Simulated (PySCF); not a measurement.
# C2H4O (acetaldehyde): levels of theory compared

Aim: a comparison of 5 runs (PBE/3-21G, B3LYP/6-31G*, PBE/6-31G**, PBE0/def2-SVP, wB97X/def2-TZVP) of C2H4O (acetaldehyde). 

The results are computed with PySCF 2.14.0.

**What is known from experiment.**

Acetaldehyde has been measured as a gas and as a molecule held in cold ices. Rotational constants have been determined for the doubly deuterated species CHD₂CHO in its ground vibrational state, by millimetre and submillimetre spectroscopy of low-pressure gas at room temperature. For the Out configuration, of $C_1$ symmetry, $A = 45141.6390(39)$, $B = 9176.20044(90)$ and $C = 8187.14615(81)$ MHz; for the higher-energy In configuration, of $C_s$ symmetry, $A = 47940.4115(57)$, $B = 8778.6906(14)$ and $C = 8175.0645(13)$ MHz [1].

In the singly deuterated species CH₂DCHO, the Out configuration lies above the In configuration by $15.55866(4)$ cm$^{-1}$, a value quoted from earlier work [1]. This is purely a difference in zero-point energy: a static calculation gives the two configurations the same energy.

The infrared bands come from ices, so the surroundings may shift them from their gas-phase positions. The C=O stretch lies at $1732.2$ cm$^{-1}$ in CO ice at 15 K [2], and at $1728$ cm$^{-1}$ for acetaldehyde formed in ultraviolet-irradiated CO:CH₄ ice, where a contribution from formaldehyde was assumed to be absent because none was seen on desorption [4]. In CH₃CH¹⁸O, formed in a reactive ice at 10 K, it lies at $1677$ cm$^{-1}$ [3], mainly because of the heavier oxygen.

The band of the symmetric CH₃ deformation mixed with CH wagging is at $1349.4$ cm$^{-1}$ in CO ice at 15 K [2]. In CH₃CH¹⁸O the CH₃ deformation is at $1351$ cm$^{-1}$ and the C–C stretch at $1133$ cm$^{-1}$, both within 1 cm$^{-1}$ of their positions in the main isotopologue [3].

In photoionisation mass spectrometry of the gas formed during CO₂ hydrogenation over activated CuFeO₂, the signal at $m/z = 44$ has an inflection at a photon energy of $10.25$ eV, assigned to acetaldehyde after other species of that mass were excluded [5]. The inflection served to identify the molecule and is not a precise ionisation energy.

Sources

[1] "Millimetre and sub-millimetre spectroscopy of doubly deuterated acetaldehyde (CHD2CHO) and first detection towards IRAS 16293-2422" (2023, arXiv:2301.06315)
[2] "Infrared spectra of complex organic molecules in astronomically relevant ice matrices. I. Acetaldehyde, ethanol, and dimethyl ether" (2017, arXiv:1712.04796)
[3] "Formation of complex molecules in translucent clouds: Acetaldehyde, vinyl alcohol, ketene, and ethanol via nonenergetic processing of C2H2 ice" (2020, arXiv:2002.06971)
[4] "Formation of NH2CHO and CH3CHO upon UV photoprocessing of interstellar ice analogs" (2020, arXiv:2004.01151)
[5] "Ambient-pressure hydrogenation of CO2 into long-chain olefins" (2022, doi:10.1038/s41467-022-29971-5)

The runs below aren't set against these values.

## 1. Starting point

C2H4O has 7 atoms, charge 0, and is taken as a singlet. As SMILES, `CC=O`. Geometry: relaxed at PBE0-D4/def2-TZVP.

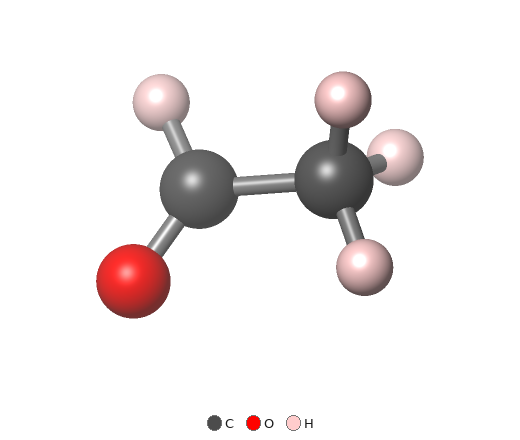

The structure, seen from a chosen angle (carbon dark grey, oxygen red, hydrogen pink).

## 2. Energy and forces at PBE/3-21G (run 1)

File run.py:

```python
# CC=O
import pyscf.grad
from pyscf import gto, dft

system = gto.M(
    atom='''
C     -0.944617     0.602785    -0.484110
C      1.262261    -0.799675     0.581809
O      2.946537    -1.687431    -0.649556
H     -2.696526    -0.342248     0.078669
H     -0.824034     0.714619    -2.535483
H     -1.011684     2.502016     0.332800
H      1.268063    -0.990065     2.675909
''',
    charge=0,
    spin=0,
    verbose=4,
    basis='3-21g',
    max_memory=1860,
    unit='bohr',
)

calc0 = dft.RKS(system)
calc0.xc = 'pbe'
calc0.conv_tol = 1e-10
calc0.grids.level = 5
calc0.kernel()
if not calc0.converged:
    calc0 = calc0.newton().run(calc0.mo_coeff, calc0.mo_occ)

e_final = calc0.e_tot
print(f'total energy: {e_final:.8f} hartree')
grad = calc0.Gradients().kernel()
dip = calc0.dip_moment()
pop, q = calc0.mulliken_pop()
```

Command:

```bash
$ OMP_NUM_THREADS=1 python run.py
```

Log:

```text
PySCF version 2.14.0

[... 78 lines left out ...]
converged SCF energy = -152.786744498396
total energy: -152.78674450 hartree
[... 14 lines left out ...]
Dipole moment(X, Y, Z, Debye): -1.91929,  1.06281,  0.82983
[... 4 lines left out ...]
pop of  0 C 2px           0.56891
pop of  0 C 2py           0.56321
pop of  0 C 2pz           0.57818
pop of  0 C 3px           0.45243
pop of  0 C 3py           0.50699
pop of  0 C 3pz           0.53520
pop of  1 C 1s            1.98490
pop of  1 C 2s            0.42605
pop of  1 C 3s            0.77383
pop of  1 C 2px           0.56505
pop of  1 C 2py           0.45295
pop of  1 C 2pz           0.61304
pop of  1 C 3px           0.22161
pop of  1 C 3py           0.37306
pop of  1 C 3pz           0.36265
pop of  2 O 1s            1.98545
pop of  2 O 2s            0.43808
pop of  2 O 3s            1.54342
pop of  2 O 2px           0.69477
pop of  2 O 2py           0.61189
pop of  2 O 2pz           0.81169
pop of  2 O 3px           0.73716
pop of  2 O 3py           0.69963
pop of  2 O 3pz           0.85397
pop of  3 H 1s            0.45825
pop of  3 H 2s            0.30519
pop of  4 H 1s            0.46179
pop of  4 H 2s            0.29929
pop of  5 H 1s            0.45825
pop of  5 H 2s            0.30519
pop of  6 H 1s            0.47583
pop of  6 H 2s            0.37568
 ** Mulliken atomic charges  **
charge of    0C =     -0.71132
charge of    1C =      0.22688
charge of    2O =     -0.37606
charge of    3H =      0.23656
charge of    4H =      0.23891
charge of    5H =      0.23656
charge of    6H =      0.14848
```

Run time: 6 s. Hardware: 1 thread of Arm Neoverse V1, shared host; peak memory 0.41 GiB.

## 3. Energy and forces at B3LYP/6-31G(d) (spherical functions) (run 2)

File job.py:

```python
from pyscf import gto, dft

molecule = gto.Mole()
molecule.atom = '''
C       -0.499870       0.318980      -0.256180
C        0.667960      -0.423170       0.307880
O        1.559240      -0.892950      -0.343730
H       -1.426940      -0.181110       0.041630
H       -0.436060       0.378160      -1.341720
H       -0.535360       1.324010       0.176110
H        0.671030      -0.523920       1.416030
'''
molecule.verbose = 4
molecule.max_memory = 1860
molecule.basis = '6-31g*'
molecule.build()

mf = dft.RKS(molecule)
mf.xc = 'b3lyp'
mf.conv_tol = 1e-10
mf.grids.level = 5
mf.kernel()
if not mf.converged:
    mf = mf.newton().run(mf.mo_coeff, mf.mo_occ)

e_final = mf.e_tot
print('Final energy', e_final)
grad = mf.nuc_grad_method().kernel()
dip = mf.dip_moment()
pop, q = mf.mulliken_pop()
```

Command:

```bash
$ OMP_NUM_THREADS=1 python job.py
```

Log:

```text
PySCF version 2.14.0

[... 75 lines left out ...]
converged SCF energy = -153.826828637242
Final energy -153.82682863724173
[... 14 lines left out ...]
Dipole moment(X, Y, Z, Debye): -2.11349,  1.16383,  0.98684
[... 19 lines left out ...]
pop of  1 C 2py           0.53506
pop of  1 C 2pz           0.75117
pop of  1 C 3px           0.14270
pop of  1 C 3py           0.23190
pop of  1 C 3pz           0.18344
pop of  1 C 3dxy          0.01540
pop of  1 C 3dyz          0.00836
pop of  1 C 3dz^2         0.03111
pop of  1 C 3dxz          0.01903
pop of  1 C 3dx2-y2       0.01368
pop of  2 O 1s            1.99729
pop of  2 O 2s            0.92672
pop of  2 O 3s            0.92603
pop of  2 O 2px           0.93988
pop of  2 O 2py           0.84119
pop of  2 O 2pz           1.08567
pop of  2 O 3px           0.49528
pop of  2 O 3py           0.51691
pop of  2 O 3pz           0.59027
pop of  2 O 3dxy          0.00594
pop of  2 O 3dyz          0.00432
pop of  2 O 3dz^2         0.00471
pop of  2 O 3dxz          0.00638
pop of  2 O 3dx2-y2       0.00730
pop of  3 H 1s            0.51968
pop of  3 H 2s            0.30709
pop of  4 H 1s            0.52188
pop of  4 H 2s            0.29616
pop of  5 H 1s            0.51968
pop of  5 H 2s            0.30709
pop of  6 H 1s            0.53641
pop of  6 H 2s            0.36874
 ** Mulliken atomic charges  **
charge of    0C =     -0.51884
charge of    1C =      0.24346
charge of    2O =     -0.34788
charge of    3H =      0.17323
charge of    4H =      0.18195
charge of    5H =      0.17323
charge of    6H =      0.09485
```

It took 9.9 s on 1 thread of Arm Neoverse V1, shared host; peak memory 0.52 GiB.

Runs 3 to 4 aren't shown in full; the table further down has their settings and results.

## 4. Energy and forces at wB97X/def2-TZVP (run 5)

File geometry.xyz:

```xyz
7
C2H4O
C     -0.499870     0.318980    -0.256180
C      0.667960    -0.423170     0.307880
O      1.559240    -0.892950    -0.343730
H     -1.426940    -0.181110     0.041630
H     -0.436060     0.378160    -1.341720
H     -0.535360     1.324010     0.176110
H      0.671030    -0.523920     1.416030
```

File input.py:

```python
# CC=O
import pyscf.grad
from pyscf import gto, dft

mol = gto.Mole()
mol.atom = 'geometry.xyz'
mol.charge = 0
mol.verbose = 4
mol.basis = 'def2-tzvp'
mol.max_memory = 1860
mol.build()

ks = dft.RKS(mol, xc='wb97x')
ks.grids.level = 5
ks.conv_tol = 1e-10
ks.kernel()
if not ks.converged:
    ks = ks.newton().run(ks.mo_coeff, ks.mo_occ)

energy = ks.e_tot
print('E(%s) = %.9f' % ('WB97X', energy))
grad = ks.Gradients().kernel()
ks.analyze()
```

Command:

```bash
$ OMP_NUM_THREADS=1 python input.py
```

Log:

```text
PySCF version 2.14.0

[... 94 lines left out ...]
Nuclear Repulsion Energy =              69.998184095976882
[... 12 lines left out ...]
MO #7   energy= -0.599474225384974 occ= 2
[... 10 lines left out ...]
MO #18  energy= 0.223225237100618  occ= 0
[... 10 lines left out ...]
MO #29  energy= 0.541256922317761  occ= 0
[... 10 lines left out ...]
MO #40  energy= 1.07755176615087   occ= 0
[... 10 lines left out ...]
MO #51  energy= 1.62169876715472   occ= 0
[... 10 lines left out ...]
MO #62  energy= 2.21118103626146   occ= 0
[... 10 lines left out ...]
MO #73  energy= 2.76888953709506   occ= 0
[... 10 lines left out ...]
MO #84  energy= 3.26465408268583   occ= 0
[... 10 lines left out ...]
MO #95  energy= 3.99329819120334   occ= 0
[... 10 lines left out ...]
MO #106 energy= 5.76371035768816   occ= 0
[... 10 lines left out ...]
MO #117 energy= 43.7211086384572   occ= 0
[... 88 lines left out ...]
pop of  2 O 4f-3          0.00015
pop of  2 O 4f-2          0.00034
pop of  2 O 4f-1          0.00005
pop of  2 O 4f+0          0.00019
pop of  2 O 4f+1          0.00014
pop of  2 O 4f+2          0.00022
pop of  2 O 4f+3          0.00007
pop of  3 H 1s            0.85773
pop of  3 H 2s            0.00431
pop of  3 H 3s            0.00228
pop of  3 H 2px           0.00069
pop of  3 H 2py           0.00017
pop of  3 H 2pz           0.00004
pop of  4 H 1s            0.85758
pop of  4 H 2s            0.00562
pop of  4 H 3s            0.00260
pop of  4 H 2px           0.00002
pop of  4 H 2py           0.00001
pop of  4 H 2pz           0.00080
pop of  5 H 1s            0.85773
pop of  5 H 2s            0.00431
pop of  5 H 3s            0.00228
pop of  5 H 2px           0.00006
pop of  5 H 2py           0.00075
pop of  5 H 2pz           0.00009
pop of  6 H 1s            0.92105
pop of  6 H 2s            0.00596
pop of  6 H 3s            0.00290
pop of  6 H 2px           0.00027
pop of  6 H 2py           0.00013
pop of  6 H 2pz           0.00127
 ** Mulliken atomic charges  **
charge of    0C =     -0.38184
charge of    1C =      0.30560
charge of    2O =     -0.39509
charge of    3H =      0.13477
charge of    4H =      0.13337
charge of    5H =      0.13477
charge of    6H =      0.06840
Dipole moment(X, Y, Z, Debye): -2.31301,  1.26941,  1.12813
```

Run time: 56 s. Hardware: 1 thread of Arm Neoverse V1, shared host; peak memory 1.2 GiB.

## 5. All runs side by side

| run | level | energy (Eh) | dipole moment (D) | HOMO energy (eV) | LUMO energy (eV) | wall time |
| --- | --- | --- | --- | --- | --- | --- |
| 1 | PBE/3-21G | -152.786744 | 2.35 | -5.27 | -1.27 | 6 s |
| 2 | B3LYP/6-31G* (spherical functions) | -153.826829 | 2.61 | -6.91 | -0.48 | 9.9 s |
| 3 | PBE/6-31G** (spherical functions) | -153.640848 | 2.48 | -5.47 | -1.45 | 12 s |
| 4 | PBE0/def2-SVP | -153.536837 | 2.66 | -7.32 | -0.41 | 12 s |
| 5 | wB97X/def2-TZVP | -153.850600 | 2.87 | -9.96 | 1.76 | 56 s |

## 6. Results

| quantity | value |
| --- | --- |
| run 5: total energy | -153.85060 Eh |
| run 5: dipole moment | 2.87 D |
| run 5: HOMO energy | -9.96 eV |
| run 5: LUMO energy | 1.76 eV |
| run 5: HOMO–LUMO gap | 11.72 eV |
| run 5: largest force on an atom | 0.170 eV/Å |

The dipole moment (its size) runs from 2.35 D (PBE/3-21G) to 2.87 D (wB97X/def2-TZVP). The two ends differ in method and basis. The HOMO–LUMO gap runs from 4.00 eV (PBE/3-21G) to 11.72 eV (wB97X/def2-TZVP). Totals of different functionals can't be ranked against each other. All runs together took 96 s, the longest 56 s.
